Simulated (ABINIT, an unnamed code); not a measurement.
# HgS (P3_221): bands and cutoff in G0W0 with ABINIT

Aim: raise bands and screening cutoff together for HgS (P3_221) and follow gap and time.

Method: PBE and many-body steps on it, plane waves, in ABINIT 10.8.3.

## Step 1: The starting structure

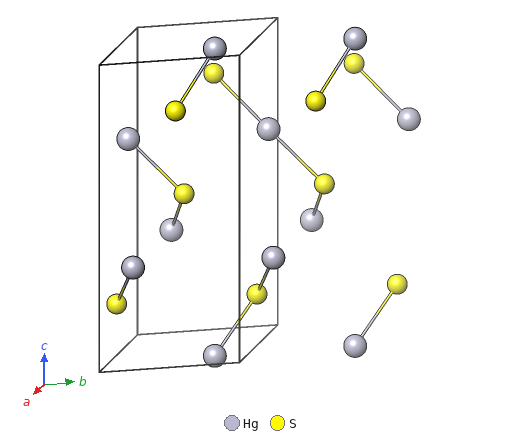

The starting structure, seen slightly off an axis (mercury light grey, sulfur yellow). 1×2×1 cells are drawn. Some periodic images of atoms are drawn too.

The cell and positions are those that the Materials Project relaxed with its own functionals (PBE, PBE+U or r2SCAN), kept fixed. Spin-orbit coupling is left out unless a step names it.

## Step 2: Empty states on the mesh, 3×3×2 mesh, 360 bands

This step: ABINIT 10.8.3; DFT, PBE, plane waves, norm-conserving pseudopotentials.

The sums over transitions need many empty states on a uniform mesh; this step solves for them.

Input file run.abi:

```
acell 3*1.0 Angstrom
rprim 
  4.430708136521 0.000000000020 0.000000000000
  -2.215354068278 3.837105802972 0.000000000000
  0.000000000000 0.000000000000 9.745591000000
ntypat 2
znucl 80 16
natom 6
typat 1 1 1 2 2 2
xred 
  0.241550000000 -0.000000000000 0.666666666667
  0.758450000000 0.758450000000 -0.000000000000
  0.000000000000 0.241550000000 0.333333333333
  0.543488000000 -0.000000000000 0.166666666667
  0.456512000000 0.456512000000 0.500000000000
  0.000000000000 0.543488000000 0.833333333333
pp_dirpath "pseudos"
pseudos "Hg.upf, S.upf"
ecut 29
ngkpt 3 3 2
nshiftk 1
shiftk 0 0 0
kptopt 1
chksymbreak 0
iscf -2
irdden 1
istwfk *1
nband 360
nbdbuf 32
tolwfr 1e-09
nstep 60
prtvol 0
indata_prefix "in"
outdata_prefix "out"
tmpdata_prefix "tmp"
```

Started as:

```bash
$ OMP_NUM_THREADS=1 mpirun -n 6 abinit run.abi > log
```

Numbers of over 12 decimals in the logs are rounded to 6 here.

The log of the run:

```text
.Version 10.8.3 of ABINIT. v10.8.2 released Aug 2026.

 Symmetries : space group P3_2 2 1 (#154); Bravais hP (primitive hexag.)
[... echo of the input left out ...]
== DATASET  1 ==================================================================
-   mpi_nproc: 6, omp_nthreads: 1 (-1 if OMP is not activated)

--- !DatasetInfo
iteration_state: {dtset: 1, }
dimensions: {natom: 6, nkpt: 6, mband: 360, nsppol: 1, nspinor: 1, nspden: 1, mpw: 8400, }
cutoff_energies: {ecut:  29.0, pawecutdg:  -1.0, }
[...]
3.08514    3.10074    3.10398    3.10398    3.10843    3.11948    3.11952    3.14131
   3.14927    3.14947    3.15694    3.15891    3.16062    3.16685    3.17538    3.17680
 prteigrs : prtvol=0 or 1, do not print more k-points.

== END DATASET(S) ==============================================================
================================================================================

 -outvars: echo values of variables after computation  --------
            nband         360
             nkpt           6
          spgroup         154
 [... the other variables as echoed above ...]

 Calculation completed.
```

Elapsed: 5.3 min, on 6 MPI ranks of Intel Xeon Platinum 8223CL at 3.00GHz (Skylake/Cascade Lake), shared host; peak memory 0.88 GiB.

Numbers from this step:

```
gap                                                           : 1.682 eV
k of the valence top                                          : 0, 0, 0.5
k of the conduction bottom                                    : 0, 0, 0
least direct gap                                              : 1.694 eV
k points computed                                             : 6
lowest point of the top converged band, above the valence top : 77.2643 eV
```

On this mesh the gap is 1.682 eV.

The density comes from a self-consistent run that is not shown.

## Step 3: Screening, 3×3×2 mesh, 75 bands, screening to 59.9 eV

The RPA dielectric matrix is built and inverted for each q.

This step: RPA screening on PBE, plane waves, norm-conserving pseudopotentials.

Edit run.abi of step 2 so:

```diff
@@ -24,10 +24,11 @@
 chksymbreak 0
-iscf -2
-irdden 1
 istwfk *1
-nband 360
-nbdbuf 32
-tolwfr 1e-09
-nstep 60
-prtvol 0
+occopt 1
+irdwfk 1
+optdriver 3
+nband 75
+ecuteps 2.2
+inclvkb 2
+awtr 1
+symchi 1
 indata_prefix "in"
```

Started as:

```bash
$ OMP_NUM_THREADS=1 mpirun -n 8 abinit run.abi > log
```

The log of the run:

```text
.Version 10.8.3 of ABINIT. v10.8.2 released Aug 2026.

 Symmetries : space group P3_2 2 1 (#154); Bravais hP (primitive hexag.)
[... echo of the input left out ...]
== DATASET  1 ==================================================================
-   mpi_nproc: 8, omp_nthreads: 1 (-1 if OMP is not activated)

--- !DatasetInfo
iteration_state: {dtset: 1, }
dimensions: {natom: 6, nkpt: 6, mband: 75, nsppol: 1, nspinor: 1, nspden: 1, mpw: 8400, }
cutoff_energies: {ecut:  29.0, pawecutdg:  -1.0, }
electrons: {nelect:   7.80000000E+01, charge:   0.00000000E+00, occopt:   1.00000000E+00, tsmear:   1.00000000E-02, }

 SCREENING: Calculation of the susceptibility and dielectric matrices

 Based on a program developped by R.W. Godby, V. Olevano, G. Onida, and L. Reining.
 Incorporated in ABINIT by V. Olevano, G.-M. Rignanese, and M. Torrent.
.Using double precision arithmetic ; gwpc =  8

[... cell and pseudopotentials left out ...]
--------------------------------------------------------------------------------

 ==== K-mesh for the wavefunctions ====
 Number of points in the irreducible wedge :     6
[... list of points left out ...]
 Together with  6 symmetry operations and time-reversal symmetry
 yields    18 points in the full Brillouin Zone.

 ==== Q-mesh for the screening function ====
 Number of points in the irreducible wedge :     6
[... list of points left out ...]
 Together with  6 symmetry operations and time-reversal symmetry
 yields    18 points in the full Brillouin Zone.

 setmesh: FFT mesh size selected  =    24x   24x   60
          total number of points  =        34560

 vcoul_init : cutoff-mode = AUXILIARY_FUNCTION
 q-points for optical limit:   1
     1)      0.000010    0.000020    0.000030

- screening: taking advantage of time-reversal symmetry
- Maximum band index for partially occupied states nbvw = 39
- Remaining bands to be divided among processors   nbcw = 36
- Number of bands treated by each node ~4

 Number of electrons calculated from density =   78.0000; Expected =   78.0000
 average of density, n =  0.069761
 r_s =    1.5070
 omega_plasma =   25.4778 [eV]

 calculating chi0 at frequencies [eV] :
  1    0.000000E+00    0.000000E+00
  2    0.000000E+00    2.547781E+01

--------------------------------------------------------------------------------
  q-point number  1        q = ( 0.000000, 0.000000, 0.000000) [r.l.u.]
--------------------------------------------------------------------------------
[... chi0 elements left out ...]
 For q-point:  0.000010 0.000020 0.000030
  dielectric constant =   6.2763
  dielectric constant without local fields =   7.5988

  Average fulfillment of the sum rule on Im[epsilon] for q-point    1 :     28.92  [%]
[... wings left out ...]
  q-point number  2        q = ( 0.333333, 0.000000, 0.000000) [r.l.u.]
--------------------------------------------------------------------------------
[... chi0 elements left out ...]
  Average fulfillment of the sum rule on Im[epsilon] for q-point    2 :     30.11  [%]

 [... 4 further q-points ...]
```

It took 30 s on 8 MPI ranks; peak memory 2.6 GiB.

This step gave:

```
ε∞ with local fields, on this mesh, along the program's q direction : 6.276
the same without local fields                                       : 7.599
plasma frequency                                                    : 25.48 eV
plane waves in the screening matrix                                 : 175
```

Local fields lower ε∞ by 17 %. On a Γ-centred mesh this coarse the value itself is usually too large, while a short band sum pulls it down.

## Step 4: 75 bands, 59.9 eV

The self-energy is evaluated for the states that the input lists, and the levels follow from it, in one-shot runs by the linearised quasiparticle equation.

This step: G0W0 on PBE, plane waves, norm-conserving pseudopotentials.

Edit run.abi of step 3 so:

```diff
@@ -27,8 +27,17 @@
 irdwfk 1
-optdriver 3
+optdriver 4
 nband 75
+gwcalctyp 0
+ecutsigx 29
+symsigma 1
+nkptgw 2
+kptgw 
+  0.0000000000 0.0000000000 0.5000000000
+  0.0000000000 0.0000000000 0.0000000000
+bdgw 
+  38 41
+  38 42
 ecuteps 2.2
-inclvkb 2
-awtr 1
-symchi 1
+irdscr 1
+ppmodel 1
 indata_prefix "in"
```

The log of the run:

```text
.Version 10.8.3 of ABINIT. v10.8.2 released Aug 2026.

 Symmetries : space group P3_2 2 1 (#154); Bravais hP (primitive hexag.)
[... echo of the input left out ...]
== DATASET  1 ==================================================================
-   mpi_nproc: 8, omp_nthreads: 1 (-1 if OMP is not activated)

--- !DatasetInfo
iteration_state: {dtset: 1, }
dimensions: {natom: 6, nkpt: 6, mband: 75, nsppol: 1, nspinor: 1, nspden: 1, mpw: 8400, }
cutoff_energies: {ecut:  29.0, pawecutdg:  -1.0, }
electrons: {nelect:   7.80000000E+01, charge:   0.00000000E+00, occopt:   1.00000000E+00, tsmear:   1.00000000E-02, }

 SIGMA: Calculation of the GW corrections

 Based on a program developped by R.W. Godby, V. Olevano, G. Onida, and L. Reining.
 Incorporated in ABINIT by V. Olevano, G.-M. Rignanese, and M. Torrent.
.Using double precision arithmetic ; gwpc =  8

[... cell and pseudopotentials left out ...]
--------------------------------------------------------------------------------

 ==== K-mesh for the wavefunctions ====
 Number of points in the irreducible wedge :     6
[... list of points left out ...]
 Together with  6 symmetry operations and time-reversal symmetry
 yields    18 points in the full Brillouin Zone.

 ==== Q-mesh for screening function ====
 Number of points in the irreducible wedge :     6
[... list of points left out ...]
 Together with  6 symmetry operations and time-reversal symmetry
 yields    18 points in the full Brillouin Zone.

 vcoul_init : cutoff-mode = AUXILIARY_FUNCTION
 q-points for optical limit:   1
     1)      0.000010    0.000020    0.000030
 setmesh: FFT mesh size selected  =    36x   36x   90
          total number of points  =       116640

 Number of electrons calculated from density =   78.0000; Expected =   78.0000
 average of density, n =  0.069761
 r_s =    1.5070
 omega_plasma =   25.4778 [eV]

 === KS Band Gaps ===
  >>>> For spin  1
   Minimum direct gap =   1.6939 [eV], located at k-point      :   0.0000  0.0000  0.0000
   Fundamental gap    =   1.6820 [eV], Top of valence bands at :   0.0000  0.0000  0.5000
                                       Bottom of conduction at :   0.0000  0.0000  0.0000
 SIGMA fundamental parameters:
 PLASMON POLE MODEL  1
 number of plane-waves for SigmaX                 8355
 number of plane-waves for SigmaC and W            175
 number of plane-waves for wavefunctions          8355
 number of bands                                    75
 number of independent spin polarizations            1
 number of spinorial components                      1
 number of k-points in IBZ                           6
 number of q-points in IBZ                           6
 number of symmetry operations                       6
 number of k-points in BZ                           18
 number of q-points in BZ                           18
 number of frequencies for dSigma/dE                 9
 frequency step for dSigma/dE [eV]                0.25
 number of omega for Sigma on real axis              0
 max omega for Sigma on real axis  [eV]           0.00
 zcut for avoiding poles [eV]                     0.10

 EPSILON^-1 parameters (SCR file):
 dimension of the eps^-1 matrix on file            175
 dimension of the eps^-1 matrix used               175
 number of plane-waves for wavefunctions          8355
 number of bands                                    75
 number of q-points in IBZ                           6
 number of frequencies                               2
 number of real frequencies                          1
 number of imag frequencies                          1

 matrix elements of self-energy operator (all in [eV])

 Perturbative Calculation

--- !SelfEnergy_ee
iteration_state: {dtset: 1, }
kpoint     : [   0.000,    0.000,    0.500, ]
spin       : 1
KS_gap     :    2.460
QP_gap     :    3.623
Delta_QP_KS:    1.163
data: !SigmaeeData |
     Band     E0 <VxcDFT>   SigX SigC(E0)      Z dSigC/dE  Sig(E)    E-E0       E
       38   3.629 -14.222 -17.148   3.183   0.776  -0.289 -14.023   0.199   3.829
       39   3.629 -14.222 -17.148   3.183   0.776  -0.289 -14.023   0.199   3.829
       40   6.089 -13.891 -10.136  -2.059   0.804  -0.244 -12.528   1.363   7.452
       41   6.089 -13.891 -10.136  -2.059   0.804  -0.244 -12.528   1.363   7.452

--- !SelfEnergy_ee
iteration_state: {dtset: 1, }
kpoint     : [   0.000,    0.000,    0.000, ]
spin       : 1
KS_gap     :    1.694
QP_gap     :    2.712
Delta_QP_KS:    1.018
data: !SigmaeeData |
     Band     E0 <VxcDFT>   SigX SigC(E0)      Z dSigC/dE  Sig(E)    E-E0       E
       38   3.618 -14.136 -17.051   3.181   0.776  -0.289 -13.930   0.206   3.824
       39   3.618 -14.136 -17.051   3.181   0.776  -0.289 -13.930   0.206   3.824
       40   5.311 -14.417 -11.225  -1.670   0.805  -0.243 -13.193   1.224   6.536
       41   7.068 -11.664  -7.638  -2.489   0.813  -0.230 -10.414   1.250   8.317
       42   7.068 -11.664  -7.638  -2.489   0.813  -0.230 -10.414   1.250   8.317

== END DATASET(S) ==============================================================
================================================================================

 -outvars: echo values of variables after computation  --------
           etotal      0.0000000000E+00
            nband          75
             nkpt           6
          spgroup         154
 [... the other variables as echoed above ...]

 Calculation completed.
```

Wall time 6.7 s (8 MPI ranks); peak memory 1.6 GiB; 51 s of CPU time.

Numbers from this step:

```
G0W0 gap on the points computed              : 2.707 eV
starting gap on the mesh                     : 1.682 eV
k of the valence top                         : 0, 0, 0.5
k of the conduction bottom                   : 0, 0, 0
Z at the valence top                         : 0.776
Z at the conduction bottom                   : 0.805
least direct G0W0 gap on the computed points : 2.712 eV
```

The gap on the mesh goes from 1.68 eV to 2.71 eV, a correction of +1.03 eV.

## Step 5: Screening, 3×3×2 mesh, 157 bands, screening to 114.3 eV

This step: RPA screening on PBE, plane waves, norm-conserving pseudopotentials.

Edit run.abi of step 4 so:

```diff
@@ -27,17 +27,8 @@
 irdwfk 1
-optdriver 4
-nband 75
-gwcalctyp 0
-ecutsigx 29
-symsigma 1
-nkptgw 2
-kptgw 
-  0.0000000000 0.0000000000 0.5000000000
-  0.0000000000 0.0000000000 0.0000000000
-bdgw 
-  38 41
-  38 42
-ecuteps 2.2
-irdscr 1
-ppmodel 1
+optdriver 3
+nband 157
+ecuteps 4.2
+inclvkb 2
+awtr 1
+symchi 1
 indata_prefix "in"
```

The log of the run:

```text
.Version 10.8.3 of ABINIT. v10.8.2 released Aug 2026.

 Symmetries : space group P3_2 2 1 (#154); Bravais hP (primitive hexag.)
[... echo of the input left out ...]
== DATASET  1 ==================================================================
-   mpi_nproc: 8, omp_nthreads: 1 (-1 if OMP is not activated)

--- !DatasetInfo
iteration_state: {dtset: 1, }
dimensions: {natom: 6, nkpt: 6, mband: 157, nsppol: 1, nspinor: 1, nspden: 1, mpw: 8400, }
cutoff_energies: {ecut:  29.0, pawecutdg:  -1.0, }
electrons: {nelect:   7.80000000E+01, charge:   0.00000000E+00, occopt:   1.00000000E+00, tsmear:   1.00000000E-02, }

 SCREENING: Calculation of the susceptibility and dielectric matrices

 Based on a program developped by R.W. Godby, V. Olevano, G. Onida, and L. Reining.
 Incorporated in ABINIT by V. Olevano, G.-M. Rignanese, and M. Torrent.
.Using double precision arithmetic ; gwpc =  8

[... cell and pseudopotentials left out ...]
--------------------------------------------------------------------------------

 ==== K-mesh for the wavefunctions ====
 Number of points in the irreducible wedge :     6
[... list of points left out ...]
 Together with  6 symmetry operations and time-reversal symmetry
 yields    18 points in the full Brillouin Zone.

 ==== Q-mesh for the screening function ====
 Number of points in the irreducible wedge :     6
[... list of points left out ...]
 Together with  6 symmetry operations and time-reversal symmetry
 yields    18 points in the full Brillouin Zone.

 setmesh: FFT mesh size selected  =    30x   30x   72
          total number of points  =        64800

 vcoul_init : cutoff-mode = AUXILIARY_FUNCTION
 q-points for optical limit:   1
     1)      0.000010    0.000020    0.000030

- screening: taking advantage of time-reversal symmetry
- Maximum band index for partially occupied states nbvw = 39
- Remaining bands to be divided among processors   nbcw = 118
- Number of bands treated by each node ~14

 Number of electrons calculated from density =   78.0000; Expected =   78.0000
 average of density, n =  0.069761
 r_s =    1.5070
 omega_plasma =   25.4778 [eV]

 calculating chi0 at frequencies [eV] :
  1    0.000000E+00    0.000000E+00
  2    0.000000E+00    2.547781E+01

--------------------------------------------------------------------------------
  q-point number  1        q = ( 0.000000, 0.000000, 0.000000) [r.l.u.]
--------------------------------------------------------------------------------
[... chi0 elements left out ...]
 For q-point:  0.000010 0.000020 0.000030
  dielectric constant =   6.3295
  dielectric constant without local fields =   7.7796

  Average fulfillment of the sum rule on Im[epsilon] for q-point    1 :     56.80  [%]
[... wings left out ...]
  q-point number  2        q = ( 0.333333, 0.000000, 0.000000) [r.l.u.]
--------------------------------------------------------------------------------
[... chi0 elements left out ...]
  Average fulfillment of the sum rule on Im[epsilon] for q-point    2 :     58.77  [%]

 [... 4 further q-points ...]
```

Wall time 2.6 min (8 MPI ranks); peak memory 4.3 GiB.

This step gave:

| Property | Result |
| --- | --- |
| ε∞ with local fields, on this mesh, along the program's q direction | 6.330 |
| the same without local fields | 7.780 |
| plasma frequency | 25.48 eV |
| plane waves in the screening matrix | 461 |

[end of part 1 of 2]

[Paths, hosts, dates, memory and timing lines, banners, echoed tables and standing remarks are left out of the program output.]

[Logs are printed without paths, hosts, clocks, repeated set-up lines and the standing remarks that a program may print on its own settings, such as how far it seeks lower states.]

[Runs of the session that timed out or met a known fault of the program may be left out.]

[Hosts, paths, dates, database ids (printed as entryN), source tags and the programs' standing remarks are cut or masked in the printed files.]

[G0W0 gaps are taken among the corrected bands and points alone; a level outside them can change the order at an edge.]

[Where the unnamed code stands beside ABINIT at settings called matched, ABINIT's density can come from a denser mesh and the files from another edition; pairs whose starting gaps differed by over 0.03 eV were left out, so agreement reads better than it is.]
